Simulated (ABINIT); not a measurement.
# GdPd3 (Pm-3m): zone-centre phonons

Aim: the zone-centre modes of GdPd3 (Pm-3m).

Program: ABINIT 10.8.3. Level of theory: DFT PBE, scalar-relativistic, plane waves, PseudoDojo norm-conserving, 4f in core pseudopotentials. Results are calculated unless marked as measured.

The database entry behind the starting cell differs from later determinations by our own check (about 0.3 % short), so it need not match the best structure at ambient conditions.

In doubt: a PseudoDojo file used here is known to give poor structures and forces, which bears on pressures, cells, forces and phonons.

## Step 1: The structure

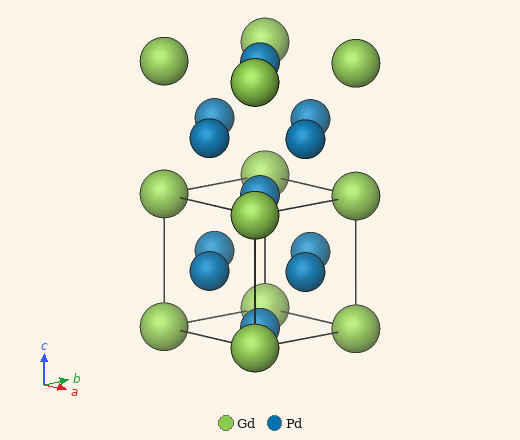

The starting structure, seen from a free direction (gadolinium green, palladium blue). 1×1×2 cells are drawn. Some periodic images of atoms are drawn too.

## Step 2: A first look

A first run with smearing and empty bands tells whether the crystal has a gap, which decides between fixed occupations and smearing later on.

File probe.abi:

```
# ground state
tolvrs 1.0d-08
prtden 1
prtwf 1

# basis, mesh and filling
ecut 37.0
ngkpt 4 4 4
nshiftk 1
shiftk 0.0 0.0 0.0
istwfk *1
occopt 7
tsmear 0.005
nband 44
nstep 100
diemac 9.0
prtebands 0
prtgsr 0
useylm 1

# cell and atoms
acell 7.710082588 7.710082588 7.710082588
rprim 
    1.0 0.0 0.0
    0.0 1.0 0.0
    0.0 0.0 1.0
ntypat 2
znucl 64 46
natom 4
typat 1 2 2 2
xred 
    0.0 0.0 0.0
    0.0 0.5 0.5
    0.5 0.0 0.5
    0.5 0.5 0.0
pp_dirpath "./pseudo"
pseudos "Gd.upf, Pd.upf"
```

Started as:

```sh
OMP_NUM_THREADS=1 mpirun -n 10 abinit probe.abi > probe.log
```

Numbers of over 12 decimals in the logs are rounded to 6 here.

probe.abo, the main output file:

```text
[banners, grids, parts of the stress and lines that vanish by symmetry left out]
- input  file    -> probe.abi
- output file    -> probe.abo
- root for input  files -> probei
[...]
Symmetries : space group Pm -3 m (#221); Bravais cP (primitive cubic)
[...]
mpw =        4956          nfft =       91125          nkpt =          10
[...]
== DATASET  1 ==================================================================
[...]
cutoff_energies: {ecut:  37.0, pawecutdg:  -1.0, }
[...]
ETOT  1  -441.37984381537    -4.414E+02 2.708E+01 2.194E+04
 ETOT  2  -440.93811362775     4.417E-01 1.139E+01 3.839E+04
 ETOT  3  -447.21628944169    -6.278E+00 3.740E+00 6.363E+03
 ETOT  4  -447.76046365920    -5.442E-01 3.630E+00 2.709E+03
 ETOT  5  -447.96827083737    -2.078E-01 5.636E-01 1.379E+03
[...]
ETOT 14  -448.19556315602    -3.155E-10 1.463E-02 1.156E-07
 ETOT 15  -448.19556315608    -5.303E-11 2.627E-02 5.849E-11
 At SCF step   15       vres2   =  5.85E-11 < tolvrs=  1.00E-08 =>converged.
[...]
sigma(1 1)= -2.01999886E-04  sigma(3 2)=  0.00000000E+00
  sigma(2 2)= -2.01999886E-04  sigma(3 1)=  0.00000000E+00
  sigma(3 3)= -2.01999886E-04  sigma(2 1)=  0.00000000E+00
[...]
convergence: {deltae: -5.303E-11, res2:  5.849E-11, residm:  2.627E-02, diffor: null, }
etotal    :  -4.48195563E+02
[...]
sigma(1 1)= -2.01999886E-04  sigma(3 2)=  0.00000000E+00
  sigma(2 2)= -2.01999886E-04  sigma(3 1)=  0.00000000E+00
  sigma(3 3)= -2.01999886E-04  sigma(2 1)=  0.00000000E+00
[...]
- sigma(1 1)= -5.94304182E+00  sigma(3 2)=  0.00000000E+00
- sigma(2 2)= -5.94304182E+00  sigma(3 1)=  0.00000000E+00
- sigma(3 3)= -5.94304182E+00  sigma(2 1)=  0.00000000E+00
[...]
fcart     -0.0000000000E+00 -0.0000000000E+00 -0.0000000000E+00
           strten     -2.0199988560E-04 -2.0199988560E-04 -2.0199988560E-04
================================================================================

[key lines of the parts left out:]
pressure_GPa:   5.9430E+00
```

Wall time 16 s (10 MPI ranks of Arm Neoverse V2, shared host); 2.6 min of CPU time.

This step gave:

```yaml
volume_per_atom: 16.98 Å³
pressure: 5.943 GPa
gap_on_the_k_mesh: 0 eV
```

No gap opens on this mesh, so smearing is kept; the printed pressure holds the stress of the finite basis too.

## Step 3: Relaxation

The harmonic expansion needs vanishing forces, and a free crystal bears no stress, so cell and atoms are brought to rest. Stress is more sensitive to the basis than forces are: the last 3 Ha under the cutoff are smoothed with ecutsm, and the cutoff is raised above that of the later runs.

File relax.abi:

```
# relaxation
ionmov 2
optcell 2
dilatmx 1.08
ntime 40
tolmxf 1.0d-05
tolvrs 1.0d-14
prtwf 0
prtden 0
chksymtnons 0

# basis, mesh and filling
ecut 46.0
ecutsm 3.0
ngkpt 6 6 6
nshiftk 1
shiftk 0.0 0.0 0.0
istwfk *1
occopt 7
tsmear 0.01
nband 44
nstep 100
diemac 1000000.0
prtebands 0
prtgsr 0
useylm 1

# cell and atoms
acell 7.710082588 7.710082588 7.710082588
rprim 
    1.0 0.0 0.0
    0.0 1.0 0.0
    0.0 0.0 1.0
ntypat 2
znucl 64 46
natom 4
typat 1 2 2 2
xred 
    0.0 0.0 0.0
    0.0 0.5 0.5
    0.5 0.0 0.5
    0.5 0.5 0.0
pp_dirpath "./pseudo"
pseudos "Gd.upf, Pd.upf"
```

Started as:

```sh
OMP_NUM_THREADS=1 mpirun -n 16 abinit relax.abi > relax.log
```

relax.abo, the main output file:

```text
[banners, grids, parts of the stress and lines that vanish by symmetry left out]
- input  file    -> relax.abi
- output file    -> relax.abo
- root for input  files -> relaxi
[...]
Symmetries : space group Pm -3 m (#221); Bravais cP (primitive cubic)
[...]
mpw =        8642          nfft =      157464          nkpt =          20
[...]
== DATASET  1 ==================================================================
[...]
-    --> not optimal distribution: autoparal keyword recommended in input file <--
[...]
cutoff_energies: {ecut:  46.0, pawecutdg:  -1.0, }
[...]
ETOT  1  -440.86880128921    -4.409E+02 3.296E+01 3.998E+04
 ETOT  2  -441.19029305008    -3.215E-01 1.410E+01 6.073E+04
 ETOT  3  -447.20459011239    -6.014E+00 3.532E+00 1.071E+04
 ETOT  4  -447.78840762028    -5.838E-01 5.040E+00 4.297E+03
 ETOT  5  -447.98529569054    -1.969E-01 1.386E-01 2.160E+03
[...]
At SCF step   18       vres2   =  3.17E-15 < tolvrs=  1.00E-14 =>converged.
[...]
sigma(1 1)= -2.13158920E-04  sigma(3 2)=  0.00000000E+00
  sigma(2 2)= -2.13158920E-04  sigma(3 1)=  0.00000000E+00
  sigma(3 3)= -2.13158920E-04  sigma(2 1)=  0.00000000E+00
[...]
convergence: {deltae: -5.474E-11, res2:  3.175E-15, residm:  2.655E-03, diffor: null, }
etotal    :  -4.48195169E+02
[...]
ETOT  1  -447.92352610358    -4.479E+02 2.332E-03 2.164E+03
[...]
At SCF step   14       vres2   =  2.84E-16 < tolvrs=  1.00E-14 =>converged.
[...]
sigma(1 1)= -1.17274530E-04  sigma(3 2)=  0.00000000E+00
  sigma(2 2)= -1.17274530E-04  sigma(3 1)=  0.00000000E+00
  sigma(3 3)= -1.17274530E-04  sigma(2 1)=  0.00000000E+00
[...]
convergence: {deltae: -1.461E-11, res2:  2.840E-16, residm:  2.647E-04, diffor: null, }
etotal    :  -4.48196623E+02
[...]
ETOT  1  -447.72675990571    -4.477E+02 1.072E-03 3.710E+03
[...]
At SCF step   14       vres2   =  1.57E-15 < tolvrs=  1.00E-14 =>converged.
[...]
sigma(1 1)= -7.62395340E-06  sigma(3 2)=  0.00000000E+00
  sigma(2 2)= -7.62395340E-06  sigma(3 1)=  0.00000000E+00
  sigma(3 3)= -7.62395340E-06  sigma(2 1)=  0.00000000E+00
[...]
convergence: {deltae:  1.961E-11, res2:  1.570E-15, residm:  8.831E-04, diffor: null, }
etotal    :  -4.48197324E+02
[...]
ETOT  1  -448.19533032773    -4.482E+02 2.266E-05 1.527E+01
[...]
At SCF step   12       vres2   =  1.62E-16 < tolvrs=  1.00E-14 =>converged.
[...]
sigma(1 1)= -3.12659872E-07  sigma(3 2)=  0.00000000E+00
  sigma(2 2)= -3.12659872E-07  sigma(3 1)=  0.00000000E+00
  sigma(3 3)= -3.12659872E-07  sigma(2 1)=  0.00000000E+00
[...]
convergence: {deltae:  1.887E-11, res2:  1.623E-16, residm:  1.787E-06, diffor: null, }
etotal    :  -4.48197327E+02
[...]
ETOT  1  -448.19732370469    -4.482E+02 1.393E-06 2.707E-02
[...]
ETOT  8  -448.19732723632    -8.129E-12 2.324E-07 1.903E-13
 ETOT  9  -448.19732723632     3.524E-12 2.633E-08 3.165E-15
 At SCF step    9       vres2   =  3.16E-15 < tolvrs=  1.00E-14 =>converged.
[...]
sigma(1 1)= -8.98724865E-10  sigma(3 2)=  0.00000000E+00
  sigma(2 2)= -8.98724834E-10  sigma(3 1)=  0.00000000E+00
  sigma(3 3)= -8.98724813E-10  sigma(2 1)=  0.00000000E+00
[...]
convergence: {deltae:  3.524E-12, res2:  3.165E-15, residm:  2.633E-08, diffor: null, }
etotal    :  -4.48197327E+02
[...]
At Broyd/MD step   5, gradients are converged :
[...]
sigma(1 1)= -8.98724865E-10  sigma(3 2)=  0.00000000E+00
  sigma(2 2)= -8.98724834E-10  sigma(3 1)=  0.00000000E+00
  sigma(3 3)= -8.98724813E-10  sigma(2 1)=  0.00000000E+00
[...]
- sigma(1 1)= -2.64413984E-05  sigma(3 2)=  0.00000000E+00
- sigma(2 2)= -2.64413975E-05  sigma(3 1)=  0.00000000E+00
- sigma(3 3)= -2.64413969E-05  sigma(2 1)=  0.00000000E+00
[...]
fcart     -0.0000000000E+00 -0.0000000000E+00 -0.0000000000E+00
           strten     -8.9872486536E-10 -8.9872483414E-10 -8.9872481332E-10
================================================================================

[key lines of the parts left out:]
pressure_GPa:   2.6441E-05
Total energy (etotal) [Ha]= -4.48197327236320E+02
```

Wall time 3.5 min (16 MPI ranks).

Relaxation path:

```tsv
step	energy less that of the first step (eV)	largest force (eV/Å)	volume (Å³)
1	0.0000	0.0000	67.92
2	-0.0396	0.0000	69.23
3	-0.0586	0.0000	70.93
4	-0.0587	0.0000	71.05
5	-0.0587	0.0000	71.05
```

```tsv
conventional cell, symmetrised	before	after	change
a (Å)	4.080	4.142	+1.5 %
b (Å)	4.080	4.142	+1.5 %
c (Å)	4.080	4.142	+1.5 %
volume (Å³/atom)	16.98	17.76	+4.6 %
```

Final coordinates:

```xyz
4
Lattice="4.1419 0.0000 0.0000 0.0000 4.1419 0.0000 0.0000 0.0000 4.1419" Properties=species:S:1:pos:R:3 pbc="T T T"
Gd    0.0000    0.0000    0.0000
Pd    0.0000    2.0709    2.0709
Pd    2.0709    0.0000    2.0709
Pd    2.0709    2.0709    0.0000
```

This step gave:

| Quantity | Value |
| --- | --- |
| volume per atom | 17.76 Å³ |
| pressure | 2.64e-5 GPa |

The volume changes by +4.6 % in this run and stands +4.6 % from the first cell.

## Step 4: Self-consistent run for the response

The response is built on these wavefunctions, so the potential is converged far more tightly than an energy would need. Smearing stays on, as the first look found no gap above 0.3 eV.

File gs.abi:

```
# ground state
tolvrs 1.0d-16
prtden 1
prtwf 1

# basis, mesh and filling
ecut 37.0
ngkpt 6 6 6
nshiftk 1
shiftk 0.0 0.0 0.0
istwfk *1
occopt 7
tsmear 0.01
nband 44
nstep 100
diemac 1000000.0
prtebands 0
prtgsr 0
useylm 1

# cell and atoms
acell 7.827025455 7.827025455 7.827025455
rprim 
    1.0 0.0 0.0
    0.0 1.0 0.0
    0.0 0.0 1.0
ntypat 2
znucl 64 46
natom 4
typat 1 2 2 2
xred 
    0.0 0.0 0.0
    0.0 0.5 0.5
    0.5 0.0 0.5
    0.5 0.5 0.0
pp_dirpath "./pseudo"
pseudos "Gd.upf, Pd.upf"
```

Started as:

```sh
OMP_NUM_THREADS=1 mpirun -n 16 abinit gs.abi > gs.log
```

gs.abo, the main output file:

```text
[banners, grids, parts of the stress and lines that vanish by symmetry left out]
- input  file    -> gs.abi
- output file    -> gs.abo
- root for input  files -> gsi
[...]
Symmetries : space group Pm -3 m (#221); Bravais cP (primitive cubic)
[...]
mpw =        5232          nfft =       91125          nkpt =          20
[...]
== DATASET  1 ==================================================================
[...]
-    --> not optimal distribution: autoparal keyword recommended in input file <--
[...]
cutoff_energies: {ecut:  37.0, pawecutdg:  -1.0, }
[...]
ETOT  1  -440.95509908138    -4.410E+02 3.596E+01 2.266E+04
 ETOT  2  -441.20523136490    -2.501E-01 1.352E+01 3.399E+04
 ETOT  3  -447.18381409926    -5.979E+00 4.253E+00 6.172E+03
 ETOT  4  -447.77495987818    -5.911E-01 6.369E+00 2.521E+03
 ETOT  5  -447.97108198205    -1.961E-01 1.959E+00 1.317E+03
[...]
ETOT 20  -448.19678385560    -1.251E-12 7.095E-03 4.367E-16
 ETOT 21  -448.19678385563    -2.518E-11 1.505E-02 1.507E-17
 At SCF step   21       vres2   =  1.51E-17 < tolvrs=  1.00E-16 =>converged.
[...]
sigma(1 1)=  2.02159975E-05  sigma(3 2)=  0.00000000E+00
  sigma(2 2)=  2.02159975E-05  sigma(3 1)=  0.00000000E+00
  sigma(3 3)=  2.02159975E-05  sigma(2 1)=  0.00000000E+00
[...]
convergence: {deltae: -2.518E-11, res2:  1.507E-17, residm:  1.505E-02, diffor: null, }
etotal    :  -4.48196784E+02
[...]
sigma(1 1)=  2.02159975E-05  sigma(3 2)=  0.00000000E+00
  sigma(2 2)=  2.02159975E-05  sigma(3 1)=  0.00000000E+00
  sigma(3 3)=  2.02159975E-05  sigma(2 1)=  0.00000000E+00
[...]
- sigma(1 1)=  5.94775181E-01  sigma(3 2)=  0.00000000E+00
- sigma(2 2)=  5.94775181E-01  sigma(3 1)=  0.00000000E+00
- sigma(3 3)=  5.94775181E-01  sigma(2 1)=  0.00000000E+00
[...]
fcart     -0.0000000000E+00 -0.0000000000E+00 -0.0000000000E+00
           strten      2.0215997499E-05  2.0215997499E-05  2.0215997499E-05
================================================================================

[key lines of the parts left out:]
pressure_GPa:  -5.9478E-01
```

Elapsed: 40 s, on 16 MPI ranks.

This step gave:

```
pressure : -0.5948 GPa
```

The cell stands at -0.59 GPa: the relaxation ran with a smoothed and higher cutoff, and the difference is a stress of the finite basis.

[end of part 1 of 4]

[Host names and launcher messages were left out of these logs when they were recorded.]

[Logs are printed without paths, hosts, clocks, repeated set-up lines and the standing remarks that a program may print on its own settings, such as how far it seeks lower states.]

[Hosts, paths, dates, database ids (printed as entryN), source tags and the programs' standing remarks are cut or masked in the printed files.]
